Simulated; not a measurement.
## Single-point calculation, with input and output: WSi$_{2}$

System: WSi$_{2}$ (3 atoms in the cell).
Method: DFT, r2SCAN, paw_fr, spin-orbit coupling.

The structure derives from an entry of the Crystallography Open Database.

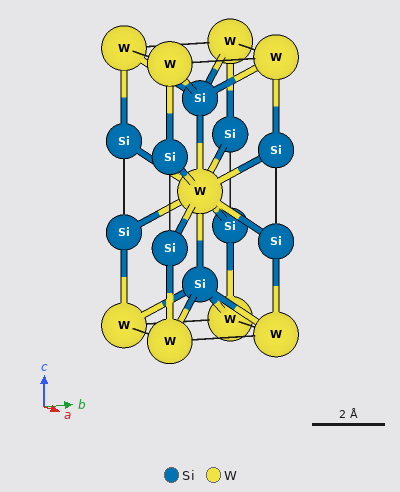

**Figure 1.** The input geometry (ball-and-stick view of the cell 2 times as large as that of the calculation, set on its symmetry axes, seen slightly off an axis). An atom can appear more than once, as a periodic image.

## Summary

| quantity | value |
| --- | --- |
| outcome | converged |
| space group (tolerance 0.01 Å) | I4/mmm (139) |
| electrons treated | 22 |
| free energy | −11651.7016 eV |
| Fermi energy | 16.260 eV |
| gap on the k-point mesh | none (metallic) |
| net moment of the cell | 0.00 μB |
| integrated absolute moment | 0.00 μB |
| pressure | −6.54 GPa |
| largest force (length of the vector) | 0.002 eV/Å |
| hardware | 1 thread of Arm Neoverse V2, 24 GiB of memory available, shared host |
| wall time | 2.5 min |
| peak memory | 1.3 GiB |

## Remarks

Settings chosen away from the usual ones: hamiltonian.pseudopotentials set to {"kind": "paw_fr"}; magnetization set to {"noncollinear": true, "spin_orbit": true}; basis.ecutwfc set to 450 eV (from 500). These settings are looser than, or depart from, a standard set-up, so the numbers are not reference values for this system. The program warns: the cutoff is below the recommended one.

## Input file
```yaml
crystal:
  lattice:
    - [-1.6229608426, 1.6229608426, 3.9341216616]
    - [1.6229608426, -1.6229608426, 3.9341216616]
    - [1.6229608426, 1.6229608426, -3.9341216616]
  atoms:
    - { symbol: Si, position: [0.3353156109, 0.3353156109, 0.0] }
    - { symbol: Si, position: [0.6646843891, 0.6646843891, 0.0] }
    - { symbol: W, position: [0.0, 0.0, 0.0] }
basis:
  ecutwfc: "450 eV"
kpoints:
  mp_grid: { grid: [18, 18, 18] }
hamiltonian:
  xc: r2scan
  pseudopotentials: { kind: paw_fr }
scf:
  occupations: { method: gaussian, width: 0.1 }
output:
  forces: true
  eigenvalues: true
  stress: true
magnetization:
  noncollinear: true
  spin_orbit: true
```

Command:
```bash
dft run input.yaml --threads 1 --pin off --max-ram 2560MiB --backend cpu --events-out ev --progress --plain --runs-dir out
```

## What the program printed
```
Warning: basis.ecutwfc = 450 eV is below the records' recommended 500 eV, and the density's cutoff is lower with it unless basis.ecutrho_ratio is high enough to keep the records' density cutoff: compare with a run at a higher cutoff
Engine: dft, aarch64-unknown-linux-gnu
Pseudopotentials: kind: paw_fr
Pseudopotential: Si, paw_fr, valence charge 4, recommended cutoff 500 eV (meta_gga), Si.paw#standard-fr
Pseudopotential: W, paw_fr, valence charge 14, recommended cutoff 500 eV (meta_gga), W.paw#standard-fr
Functional definition: r2SCAN
  parameter k0 = 0.174
  parameter k1 = 0.065
  parameter a1 = 4.9479
  exchange = r2scan_x(k0 = k0, k1 = k1, a1 = a1)
  correlation = r2scan_c
non-collinear run that drives no moment, with spin-orbit: no starting moment large enough to seed its density (crystal.atoms[].spin), no starting occupations that ask for one, no magnetisation constraint and no magnetic field, so the semilocal B_xc is pinned to zero
Crystal: 3 atoms, lattice volume = 41.450 Å³
Basis set: ecut = 450 eV, 897 PW (Γ), exchange–correlation on 128×128×128 points (64 copies of the dense FFT grid, shifted against one another)
Bands: 30, of which v1, the nominal top of the filled ones, is band 22 counted from 1 (21 counted from 0)
Symmetry: 16 space group operations + 16 with time reversal
Magnetic group: BNS 139.532 (UNI 1192), of the structure as read, at distance tolerance 3.5e-5 Å
k-points: 480 of 5832
Projection manifold: j_resolved (fully-relativistic pseudo-atomic orbitals)
Non-local potential: Si, projectors of the file, l = 0: 2, l = 1: 4, l = 2: 4
Non-local potential: W, projectors of the file, l = 0: 3, l = 1: 4, l = 2: 4, l = 3: 2
PAW form: soft (Blöchl's): semilocal exchange-correlation on the pseudo side does not see the compensation charge
PAW frozen core: Si, regenerated for the run's functional (the file was generated under x = pbe(κ = 0.804, μ = 0.2195149727645171), c = pbe(β = 0.06672455060314922))
PAW frozen core: W, regenerated for the run's functional (the file was generated under x = pbe(κ = 0.804, μ = 0.2195149727645171), c = pbe(β = 0.06672455060314922))
PAW one-centre angular grid: Si, 302 points (default); XC on 160 Gauss nodes
PAW one-centre angular grid: W, 590 points (default); XC on 160 Gauss nodes
Initial density: superposition of atomic densities (chi_scale 0.1, normalization cell, long waves kept (reshape's long-wave potential 0.00 eV rms))
Initial wavefunctions: pseudopotential atomic-orbital guess
Functional: x = r2scan, c = r2scan; τ floored in thin density (d = 2e-4 eV/Å³)
SCF iter   1: F=—  HF=-11651.594181 eV  |F-HF|=—  |Δ(HF+E_count)|=         —  Δρ=4.54e-2  dr2=7.54e-1  dr2_τ=9.18e-3  dr2_m=0.00e0 (ungated)  ethr=3.10e-3  |M|=0.00e0 ∫|m|=0.00e0 μB  |m|>n=0.0e0 m-floor=0.0e0 τ_xc=0.0e0  β_m=0.30  ⟨swp⟩=5.9  Hψ=38136  notcnv=0  defer=2
preconditioner: auto → Kerker (q_TF=auto, 2.455 Å⁻¹)  [metal: Δε(μ)=0.035 eV  Ē_g=8.587 eV  σ=0.100 eV  W_gap=0.20  n_scr=10 (ndim 8)  ℏωp=21.6 eV  f_vac=0.000  D(μ)=0.18/eV (n_scr^D=0)]
spin=Noncollinear: Kerker preconditioning applied to the charge; magnetization (m_x, m_y, m_z) channels mix plain (no charge-response kernel on spin).
SCF iter   2: F=—  HF=-11651.687203 eV  |F-HF|=—  |Δ(HF+E_count)|=   9.30e-2  Δρ=3.45e-2  dr2=3.92e-1  dr2_τ=2.58e-3  dr2_m=0.00e0 (ungated)  ethr=3.10e-3  |M|=0.00e0 ∫|m|=0.00e0 μB  |m|>n=0.0e0 m-floor=0.0e0 τ_xc=0.0e0  β_m=0.65  ⟨swp⟩=2.0  Hψ=10346  notcnv=0  defer=1296
SCF iter   3: F=—  HF=-11651.703090 eV  |F-HF|=—  |Δ(HF+E_count)|=   1.59e-2  Δρ=7.18e-3  dr2=2.72e-2  dr2_τ=1.82e-4  dr2_m=0.00e0 (ungated)  ethr=1.78e-3  |M|=0.00e0 ∫|m|=0.00e0 μB  |m|>n=0.0e0 m-floor=0.0e0 τ_xc=0.0e0  β_m=0.82  ⟨swp⟩=2.8  Hψ=12262  notcnv=0  defer=1316
SCF iter   4: F=—  HF=-11651.701719 eV  |F-HF|=—  |Δ(HF+E_count)|=   1.37e-3  Δρ=2.69e-3  dr2=4.03e-3  dr2_τ=1.10e-4  dr2_m=0.00e0 (ungated)  ethr=1.24e-4  |M|=0.00e0 ∫|m|=0.00e0 μB  |m|>n=0.0e0 m-floor=0.0e0 τ_xc=0.0e0  β_m=0.82  ⟨swp⟩=2.0  Hψ=11065  notcnv=0  defer=1310
SCF iter   5: F=—  HF=-11651.701539 eV  |F-HF|=—  |Δ(HF+E_count)|=   1.79e-4  Δρ=4.96e-4  dr2=9.56e-5  dr2_τ=3.81e-7  dr2_m=0.00e0 (ungated)  ethr=1.83e-5  |M|=0.00e0 ∫|m|=0.00e0 μB  |m|>n=0.0e0 m-floor=0.0e0 τ_xc=0.0e0  β_m=0.91  ⟨swp⟩=2.1  Hψ=10379  notcnv=0  defer=1306
SCF iter   6: F=—  HF=-11651.701607 eV  |F-HF|=—  |Δ(HF+E_count)|=   6.81e-5  Δρ=1.05e-4  dr2=4.02e-6  dr2_τ=1.48e-8  dr2_m=0.00e0 (ungated)  ethr=4.35e-7  |M|=0.00e0 ∫|m|=0.00e0 μB  |m|>n=0.0e0 m-floor=0.0e0 τ_xc=0.0e0  β_m=0.96  ⟨swp⟩=2.0  Hψ=10602  notcnv=0  defer=1306
SCF iter   7: F=—  HF=-11651.701617 eV  |F-HF|=—  |Δ(HF+E_count)|=   9.96e-6  Δρ=2.09e-5  dr2=2.91e-7  dr2_τ=1.57e-9  dr2_m=0.00e0 (ungated)  ethr=1.83e-8  |M|=0.00e0 ∫|m|=0.00e0 μB  |m|>n=0.0e0 m-floor=0.0e0 τ_xc=0.0e0  β_m=0.98  ⟨swp⟩=2.0  Hψ=9909  notcnv=0  defer=1306
SCF iter   8: F=-11651.701617 eV  HF=-11651.701617 eV  |F-HF|=1.56e-9  |Δ(HF+E_count)|=   1.43e-7  Δρ=2.72e-6  dr2=2.11e-9  dr2_τ=2.78e-11  dr2_m=0.00e0 (ungated)  ethr=4.55e-10  |M|=0.00e0 ∫|m|=0.00e0 μB  |m|>n=0.0e0 m-floor=0.0e0 τ_xc=0.0e0  ⟨swp⟩=10.7  Hψ=33943  notcnv=0
SCF 1 converged in 8 iterations: F = -11651.701617 eV  dr2 = 2.11e-9
  greatest PAW one-centre occupation: 0.999 electrons in one spin orbital (limit 2), on the W atom at site 2 (counted from 0), in its partial waves of l = 0
SCF converged after 8 iterations
Magnetization: |M| = 0.0000 μB,  M = (+0.0000, +0.0000, +0.0000) μB
Absolute magnetization: 0.0000 μB (∫|m|)
  site 0: m = (+0.0000, +0.0000, +0.0000) μB, |m| = 0.0000 μB  (R = 1.07 Å)
  site 1: m = (+0.0000, +0.0000, +0.0000) μB, |m| = 0.0000 μB  (R = 1.07 Å)
  site 2: m = (+0.0000, +0.0000, +0.0000) μB, |m| = 0.0000 μB  (R = 1.09 Å)
Free energy (F): -11651.701617 eV
Harris-Foulkes:  -11651.701617 eV  (|F-HF|=1.56e-9)
Internal energy: -11651.700671 eV  (E = F + TS)
E sigma→0 (E₀):  -11651.701144 eV
Entropy (-TS):   -0.000946 eV (-0.315 meV/atom)
Fermi energy:    16.259634 eV
--- Per-component energies (eV) ---
  E_band       = -108.703230
  E_kinetic    = 539.797517
  E_local      = -962.644602  (includes V_loc(G=0)·N_el)
  E_nonlocal   = 43.994436
  E_hartree    = 377.498067
  E_xc         = -355.435327
  E_vxc        = -365.488004  (∫ρ·V_xc dr)
  E_paw        = -9603.675628  (= ΣΔE_a)
  E_vpaw       = -137.316843  (= ΣTr[D̂ρ^β])
  E_aug_tail   = -0.000052  (compensation charges beyond the density's cutoff)
  E_vtau       = 17.957542  (kinetic-family band-sum trace: ∫τ·v_τ [+ j·A + Jᵃ·Aᵃ] dr)
  E_ewald      = -1690.472519
  E_core_change = -0.762564  (= ΣΔE_core)
  E_smearing   = -0.000946  (= −TS)
  E_closure    = -0.000000  (closes the sum)
  Σ components = -11651.701617   (vs F -11651.701617, Δ=0.00e0)
--- Forces (eV/Å), atoms counted from 1 ---
  atom   1  Si     0.00000000    -0.00000000    -0.00161049
  atom   2  Si    -0.00000000     0.00000000     0.00161049
  atom   3  W     -0.00000000    -0.00000000    -0.00000000
  max |Σ_I F_I| component: 6.94e-18 eV/Å
--- Stress (GPa, compression-positive) ---
       -6.512855       0.000000      -0.000000
        0.000000      -6.512855       0.000000
       -0.000000       0.000000      -6.585914
  P = ⅓ Tr σ = -6.5372 GPa (-65.372 kbar)
--- Band table (eV; the first three rows and the last of 480) ---
  k-point 0: bands = ["-59.3272", "-59.3272", "-30.1047", "-30.1047", "-20.4451", "-20.4451", "-20.4124", "-20.4124", "1.6199", "1.6199", "9.1800", "9.1800", "12.3890", "12.3890", "12.9324", "12.9324", "13.2001", "13.2001", "13.3744", "13.3744", "16.8145", "16.8145", "18.7535", "18.7535", "19.3684", "19.3684", "19.5128", "19.5128", "19.5354", "19.5354"]
  k-point 1: bands = ["-59.3267", "-59.3267", "-30.1065", "-30.1065", "-20.4465", "-20.4465", "-20.4200", "-20.4200", "1.7232", "1.7232", "9.2714", "9.2714", "12.0288", "12.0288", "12.9104", "12.9104", "13.0578", "13.0578", "13.6600", "13.6600", "16.2719", "16.2719", "18.7772", "18.7772", "19.3646", "19.3646", "19.5545", "19.5545", "19.8334", "19.8334"]
  k-point 2: bands = ["-59.3254", "-59.3254", "-30.1118", "-30.1118", "-20.4507", "-20.4507", "-20.4414", "-20.4414", "2.0287", "2.0287", "9.5289", "9.5289", "11.5001", "11.5001", "12.3774", "12.3774", "13.0079", "13.0079", "14.1499", "14.1499", "15.1377", "15.1377", "18.6799", "18.6799", "19.5880", "19.5880", "19.6790", "19.6790", "20.3972", "20.3972"]
  k-point 479: bands = ["-59.3270", "-59.3270", "-30.1071", "-30.1071", "-20.4643", "-20.4643", "-20.4144", "-20.4144", "4.0108", "4.0108", "4.7469", "4.7469", "12.4220", "12.4220", "13.6410", "13.6410", "15.1212", "15.1212", "15.4017", "15.4017", "15.6242", "15.6242", "15.8365", "15.8365", "17.0260", "17.0260", "21.0884", "21.0884", "21.4687", "21.4687"]
```
